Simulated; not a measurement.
**YF$_{3}$: field-gradient calculation**

- system: YF$_{3}$ (16 atoms in the cell)
- method: DFT, PBE, plane waves, PAW, no spin polarisation

The structure derives from a Materials Project entry. Figures and captions count atoms from 1; the log counts them from 0 in places.

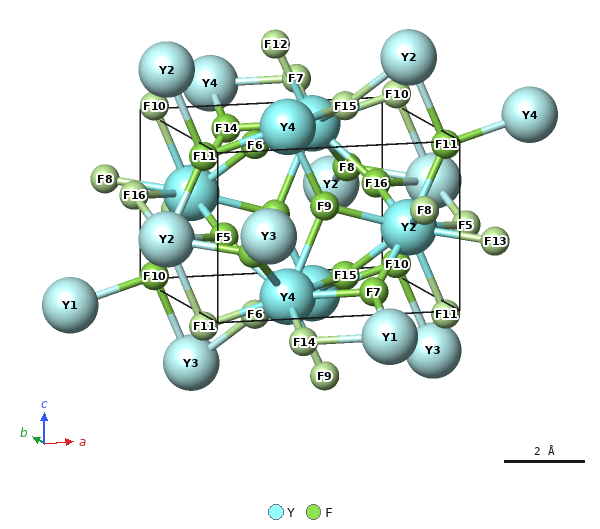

The input geometry (ball-and-stick view of the cell of the calculation, seen slightly off an axis; neighbours outside the cell are drawn fainter; atoms are numbered from 1 in the order of the input).

Input file
```yaml
crystal:
  lattice:
    - [6.38818413, 0.0, 0.0]
    - [0.0, 6.85619609, 0.0]
    - [0.0, 0.0, 4.35539975]
  atoms:
    - { symbol: "Y", position: [0.63082763, 0.75, 0.93669724] }
    - { symbol: "Y", position: [0.86917237, 0.25, 0.43669724] }
    - { symbol: "Y", position: [0.13082763, 0.75, 0.56330276] }
    - { symbol: "Y", position: [0.36917237, 0.25, 0.06330276] }
    - { symbol: F, position: [0.16554485, 0.43706078, 0.38135667] }
    - { symbol: F, position: [0.33445515, 0.56293922, 0.88135667] }
    - { symbol: F, position: [0.66554485, 0.06293922, 0.11864333] }
    - { symbol: F, position: [0.83445515, 0.93706078, 0.61864333] }
    - { symbol: F, position: [0.52183381, 0.25, 0.58597858] }
    - { symbol: F, position: [0.97816619, 0.75, 0.08597858] }
    - { symbol: F, position: [0.02183381, 0.25, 0.91402142] }
    - { symbol: F, position: [0.47816619, 0.75, 0.41402142] }
    - { symbol: F, position: [0.16554485, 0.06293922, 0.38135667] }
    - { symbol: F, position: [0.33445515, 0.93706078, 0.88135667] }
    - { symbol: F, position: [0.66554485, 0.43706078, 0.11864333] }
    - { symbol: F, position: [0.83445515, 0.56293922, 0.61864333] }
kpoints:
  mp_grid: { grid: [3, 3, 5] }
scf:
  occupations: { method: fermi_dirac, width: 0.02 }
  algorithm: density_mixing
hamiltonian:
  xc: pbe
  pseudopotentials: { kind: paw, frozen_core: stored }
output:
  forces: true
  stress: true
  populations: true
  efg: {}
```

Machine: 1 thread of AMD EPYC (Zen 4), 64 GiB of memory available, shared host.

Run as:
```bash
dft run input.yaml --threads 1 --pin off --max-ram 3072MiB --backend cpu --events-out ev --progress --plain --runs-dir out
```

Log
```
Y: output.efg is read without spin–orbit coupling, which moves field gradients at and beside such atoms by some per cent and up to a factor of two; PAW files take it under magnetization.noncollinear and magnetization.spin_orbit
Engine: dft, x86_64-unknown-linux-gnu
Pseudopotentials: kind: paw
Pseudopotential: Y, paw, valence charge 11, recommended cutoff 420 eV (normal), Y.paw
Pseudopotential: F, paw, valence charge 7, recommended cutoff 420 eV (normal), F.paw
Functional definition: PBE
  parameter kappa = 0.804
  parameter beta = 0.06672455060314922
  exchange = pbe_x(kappa = kappa, mu = beta*pi^2/3)
  correlation = pbe_c(beta = beta)
Crystal: 16 atoms, lattice volume = 190.761 Å³
Basis set: ecut = 420 eV, 3721 PW (Γ), exchange–correlation on 90×96×60 points (8 copies of the dense FFT grid, shifted against one another)
Bands: 80, of which v1, the nominal top of the filled ones, is band 64 counted from 1 (63 counted from 0)
Symmetry: 8 space group operations
Space group: Pnma (ITA 62), of the structure as read, at distance tolerance 5.8e-5 Å
k-points: 12 of 45
Non-local potential: Y, projectors of the file, l = 0: 3, l = 1: 2, l = 2: 2, l = 3: 1
Non-local potential: F, projectors of the file, l = 0: 2, l = 1: 2, l = 2: 1
PAW form: soft (Blöchl's): semilocal exchange-correlation on the pseudo side does not see the compensation charge
PAW one-centre angular grid: Y, 590 points (default); XC on 64 Gauss nodes
PAW one-centre angular grid: F, 110 points (default); XC on 64 Gauss nodes
Initial density: superposition of atomic densities (neutral atoms: chi_scale 0, normalization atom), corrected by the library's trained network
Initial wavefunctions: pseudopotential atomic-orbital guess
Functional: x = pbe(κ = 0.804, μ = 0.2195149727645171), c = pbe(β = 0.06672455060314922)
SCF iter   1: F=—  HF=-25127.430432 eV  |F-HF|=—  |Δ(HF+E_count)|=         —  Δρ=1.40e-3  dr2=1.00e-3  ethr=1.77e-3  ⟨swp⟩=5.8  Hψ=3434  notcnv=0  defer=3
preconditioner: auto → Resta (q_TF=auto, 2.553 Å⁻¹)  ε∞=3.8  [insulator: Δε(μ)=7.948 eV  Ē_g=17.704 eV  σ=0.020 eV  W_gap=1.00  n_scr=54 (ndim 8)  ℏωp=29.5 eV  f_vac=0.034  D(μ)=0.00/eV (n_scr^D=0)  ε∞_Penn≈3.8]
SCF iter   2: F=—  HF=-25127.434988 eV  |F-HF|=—  |Δ(HF+E_count)|=   4.56e-3  Δρ=7.71e-4  dr2=3.06e-4  ethr=7.84e-7  ⟨swp⟩=2.6  Hψ=1925  notcnv=0  defer=42
SCF iter   3: F=—  HF=-25127.436414 eV  |F-HF|=—  |Δ(HF+E_count)|=   1.43e-3  Δρ=2.04e-4  dr2=4.59e-5  ethr=2.39e-7  ⟨swp⟩=2.0  Hψ=1637  notcnv=0  defer=42
SCF iter   4: F=—  HF=-25127.435958 eV  |F-HF|=—  |Δ(HF+E_count)|=   4.56e-4  Δρ=5.07e-5  dr2=3.30e-6  ethr=3.58e-8  ⟨swp⟩=2.0  Hψ=1503  notcnv=0  defer=42
SCF iter   5: F=—  HF=-25127.435961 eV  |F-HF|=—  |Δ(HF+E_count)|=   2.65e-6  Δρ=1.63e-5  dr2=3.72e-7  ethr=2.58e-9  ⟨swp⟩=2.0  Hψ=1277  notcnv=0  defer=42
SCF iter   6: F=-25127.435961 eV  HF=-25127.435961 eV  |F-HF|=3.04e-8  |Δ(HF+E_count)|=   1.72e-7  Δρ=7.42e-6  dr2=7.84e-8  ethr=7.81e-11  ⟨swp⟩=8.7  Hψ=3931  notcnv=0
SCF 1 converged in 6 iterations: F = -25127.435961 eV  dr2 = 7.84e-8
  greatest PAW one-centre occupation: 0.994 electrons in one spin orbital (limit 2), on the Y atom at site 3 (counted from 0), in its partial waves of l = 0
SCF converged after 6 iterations
Free energy (F): -25127.435961 eV
Harris-Foulkes:  -25127.435961 eV  (|F-HF|=3.04e-8)
Internal energy: -25127.435961 eV  (E = F + TS)
E sigma→0 (E₀):  -25127.435961 eV
Fermi energy:    9.567549 eV
--- Per-component energies (eV) ---
  E_band       = -638.428538
  E_kinetic    = 3709.284031
  E_local      = -8202.003718  (includes V_loc(G=0)·N_el)
  E_nonlocal   = 1078.046169
  E_hartree    = 2909.736429
  E_xc         = -1660.527097
  E_vxc        = -2036.216735  (∫ρ·V_xc dr)
  E_paw        = -13708.995781  (= ΣΔE_a)
  E_vpaw       = -1007.050291  (= ΣTr[D̂ρ^β])
  E_aug_tail   = 0.025076  (compensation charges beyond the density's cutoff)
  E_ewald      = -9253.001070
  E_smearing   = -0.000000  (= −TS)
  E_closure    = -0.000000  (closes the sum)
  Σ components = -25127.435961   (vs F -25127.435961, Δ=0.00e0)
--- Forces (eV/Å), atoms counted from 1 ---
  atom   1  Y      0.00064047     0.00000000     0.01709212
  atom   2  Y     -0.00064047     0.00000000     0.01709212
  atom   3  Y      0.00064047    -0.00000000    -0.01709212
  atom   4  Y     -0.00064047    -0.00000000    -0.01709212
  atom   5  F      0.00196724    -0.00645522     0.00178851
  atom   6  F     -0.00196724     0.00645522     0.00178851
  atom   7  F      0.00196724     0.00645522    -0.00178851
  atom   8  F     -0.00196724    -0.00645522    -0.00178851
  atom   9  F      0.00482969     0.00000000     0.02783850
  atom  10  F     -0.00482969     0.00000000     0.02783850
  atom  11  F      0.00482969    -0.00000000    -0.02783850
  atom  12  F     -0.00482969    -0.00000000    -0.02783850
  atom  13  F      0.00196724     0.00645522     0.00178851
  atom  14  F     -0.00196724    -0.00645522     0.00178851
  atom  15  F      0.00196724    -0.00645522    -0.00178851
  atom  16  F     -0.00196724     0.00645522    -0.00178851
  max |Σ_I F_I| component: 6.07e-18 eV/Å
--- Stress (GPa, compression-positive) ---
        4.030460       0.000000       0.000000
        0.000000       4.302258       0.000000
        0.000000       0.000000       4.447879
  P = ⅓ Tr σ = 4.2602 GPa (42.602 kbar)
--- PAW observables at the nuclei: V_zz in 10²¹ V/m², potentials from the cell's mean, atoms counted from 1 ---
  atom   1  Y  V_zz =    +6.444873   η = 0.4511   by run symmetry: allowed
            electrostatic potential = -5714.077718 V   contact ρ = none
  atom   2  Y  V_zz =    +6.444873   η = 0.4511   by run symmetry: allowed
            electrostatic potential = -5714.077718 V   contact ρ = none
  atom   3  Y  V_zz =    +6.444873   η = 0.4511   by run symmetry: allowed
            electrostatic potential = -5714.077718 V   contact ρ = none
  atom   4  Y  V_zz =    +6.444873   η = 0.4511   by run symmetry: allowed
            electrostatic potential = -5714.077718 V   contact ρ = none
  atom   5  F  V_zz =    -5.369698   η = 0.4873   by run symmetry: allowed
            electrostatic potential = -740.429179 V   contact ρ = none
  atom   6  F  V_zz =    -5.369698   η = 0.4873   by run symmetry: allowed
            electrostatic potential = -740.429179 V   contact ρ = none
  atom   7  F  V_zz =    -5.369698   η = 0.4873   by run symmetry: allowed
            electrostatic potential = -740.429179 V   contact ρ = none
  atom   8  F  V_zz =    -5.369698   η = 0.4873   by run symmetry: allowed
            electrostatic potential = -740.429179 V   contact ρ = none
  atom   9  F  V_zz =    -5.749657   η = 0.3904   by run symmetry: allowed
            electrostatic potential = -740.593216 V   contact ρ = none
  atom  10  F  V_zz =    -5.749657   η = 0.3904   by run symmetry: allowed
            electrostatic potential = -740.593216 V   contact ρ = none
  atom  11  F  V_zz =    -5.749657   η = 0.3904   by run symmetry: allowed
            electrostatic potential = -740.593216 V   contact ρ = none
  atom  12  F  V_zz =    -5.749657   η = 0.3904   by run symmetry: allowed
            electrostatic potential = -740.593216 V   contact ρ = none
  atom  13  F  V_zz =    -5.369698   η = 0.4873   by run symmetry: allowed
            electrostatic potential = -740.429179 V   contact ρ = none
  atom  14  F  V_zz =    -5.369698   η = 0.4873   by run symmetry: allowed
            electrostatic potential = -740.429179 V   contact ρ = none
  atom  15  F  V_zz =    -5.369698   η = 0.4873   by run symmetry: allowed
            electrostatic potential = -740.429179 V   contact ρ = none
  atom  16  F  V_zz =    -5.369698   η = 0.4873   by run symmetry: allowed
            electrostatic potential = -740.429179 V   contact ρ = none
--- Band table (eV; the first three rows and the last of 12) ---
  k-point 0: bands = ["-33.1478", "-33.1196", "-33.0958", "-33.0883", "-15.9619", "-15.7907", "-15.7537", "-15.1313", "-14.9547", "-14.9515", "-14.8742", "-14.3917", "-14.3515", "-14.3190", "-14.3175", "-14.2073", "-13.1060", "-13.0929", "-13.0583", "-13.0294", "-12.9688", "-12.8373", "-12.6716", "-12.5853", "-12.3014", "-11.8056", "-11.7931", "-11.5885", "1.8702", "2.4708", "2.4827", "2.4890", "2.6264", "2.6926", "2.7917", "2.9298", "3.1183", "3.2764", "3.4108", "3.4657", "3.5034", "3.5665", "3.7267", "3.7877", "3.8752", "4.0380", "4.2353", "4.2453", "4.2530", "4.3104", "4.4495", "4.4536", "4.4829", "4.5236", "4.7567", "4.7807", "4.8861", "5.1096", "5.2386", "5.3119", "5.4233", "5.4654", "5.5138", "5.5397", "13.5902", "13.8178", "13.8670", "14.0274", "14.2042", "14.3416", "14.3752", "14.4642", "14.6042", "14.6667", "14.7961", "14.9435", "14.9731", "15.3446", "15.4154", "15.5017"]
  k-point 1: bands = ["-33.1430", "-33.1191", "-33.0958", "-33.0886", "-15.8842", "-15.7128", "-15.7101", "-15.1871", "-15.0710", "-15.0365", "-14.8807", "-14.6715", "-14.6409", "-14.3772", "-14.3479", "-14.2292", "-13.1098", "-12.9796", "-12.9630", "-12.8579", "-12.7675", "-12.6445", "-12.6082", "-12.4644", "-12.2618", "-11.8722", "-11.8280", "-11.6559", "2.0449", "2.2578", "2.3570", "2.3724", "2.5330", "2.6565", "2.6945", "3.1401", "3.1976", "3.3876", "3.4423", "3.4802", "3.5560", "3.5902", "3.7013", "3.8354", "4.0631", "4.0692", "4.1481", "4.1968", "4.2300", "4.2855", "4.4622", "4.4940", "4.5414", "4.6001", "4.7247", "4.9055", "4.9135", "5.1437", "5.1476", "5.2238", "5.2716", "5.3444", "5.5060", "5.5531", "13.7015", "13.8559", "13.9613", "14.0375", "14.0750", "14.1640", "14.3497", "14.4638", "14.6300", "14.6663", "14.8651", "14.9108", "15.0540", "15.1715", "15.5198", "15.5528"]
  k-point 2: bands = ["-33.1320", "-33.1222", "-33.0939", "-33.0905", "-15.6669", "-15.5954", "-15.5591", "-15.3567", "-15.3001", "-15.2766", "-14.9559", "-14.8526", "-14.6781", "-14.5530", "-14.5522", "-14.4138", "-13.0067", "-12.9029", "-12.8185", "-12.8054", "-12.5171", "-12.3800", "-12.2531", "-12.1507", "-12.1352", "-12.0860", "-11.9662", "-11.8479", "2.0244", "2.0747", "2.2226", "2.4078", "2.5190", "2.6399", "2.9458", "3.1459", "3.1897", "3.3808", "3.3963", "3.5336", "3.6149", "3.6891", "3.9208", "4.0573", "4.0720", "4.0784", "4.0885", "4.1485", "4.1806", "4.3038", "4.3736", "4.4591", "4.4938", "4.5021", "4.6989", "4.9339", "4.9814", "5.0205", "5.1314", "5.1991", "5.2091", "5.2478", "5.5700", "5.5762", "13.5346", "13.5862", "13.9456", "13.9555", "14.0134", "14.0442", "14.6267", "14.6564", "14.6687", "14.7306", "14.8926", "15.1363", "15.1464", "15.2456", "15.2674", "15.4770"]
  k-point 11: bands = ["-33.1205", "-33.1162", "-33.1024", "-33.0996", "-15.7929", "-15.7736", "-15.5780", "-15.5672", "-15.1930", "-15.1354", "-14.8179", "-14.7238", "-14.5299", "-14.4390", "-14.4253", "-14.3218", "-13.0641", "-13.0028", "-12.9700", "-12.8328", "-12.8264", "-12.5783", "-12.3578", "-12.3286", "-11.9819", "-11.9453", "-11.7374", "-11.7330", "2.2066", "2.2279", "2.4574", "2.5515", "2.6310", "2.7629", "2.8290", "2.9162", "3.0588", "3.2233", "3.3391", "3.4174", "3.5036", "3.6732", "3.8428", "3.8816", "3.9754", "4.0385", "4.0710", "4.2088", "4.2980", "4.3441", "4.3888", "4.5283", "4.6625", "4.6819", "4.7846", "4.8310", "4.9226", "5.0181", "5.0325", "5.1209", "5.2307", "5.3019", "5.4644", "5.5034", "13.6831", "13.7433", "13.9043", "13.9795", "14.1599", "14.2147", "14.3539", "14.4408", "14.7273", "14.7780", "14.9245", "15.0879", "15.2211", "15.2717", "15.4597", "15.5776"]
--- Löwdin populations: 16 sites ---
  site symbol       q [e]
     0      Y      9.5844
     1      Y      9.5844
     2      Y      9.5844
     3      Y      9.5844
     4      F      7.4362
     5      F      7.4362
     6      F      7.4362
     7      F      7.4362
     8      F      7.4619
     9      F      7.4619
    10      F      7.4619
    11      F      7.4619
    12      F      7.4362
    13      F      7.4362
    14      F      7.4362
    15      F      7.4362
  spilling = 0.002540 (of n_electrons = 128.000000)
```

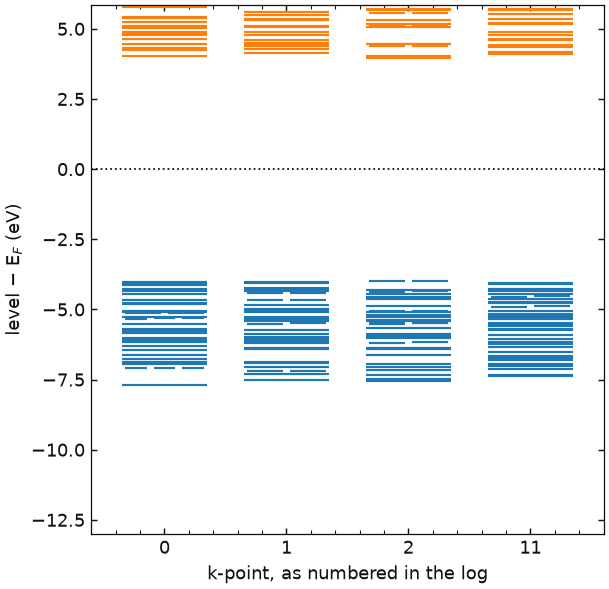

Kohn–Sham levels near the Fermi level (dotted) at the few k-points that the log prints; levels within 0.02 eV of each other stand side by side. Among these points the highest filled and lowest empty levels are 7.96 eV apart, which is the gap on the mesh.

Results in brief

- outcome: converged
- space group (tolerance 0.01 Å): Pnma (62)
- electrons treated: 128
- free energy: −25127.4360 eV
- Fermi energy: 9.568 eV
- gap on the k-point mesh: 7.95 eV
- pressure: 4.26 GPa
- field gradient V_zz (10²¹ V/m²): Y 6.44, Y 6.44, Y 6.44, Y 6.44, F −5.37, F −5.37, F −5.37, F −5.37 (the first 8 of 16 sites)
- largest force (length of the vector), held atoms and coordinates included: 0.028 eV/Å
- wall time: 6.7 s
- peak memory: 0.53 GiB

Remarks

Settings chosen away from the usual ones: scf.algorithm = "density_mixing". The program warns: the field gradients leave out spin–orbit coupling.
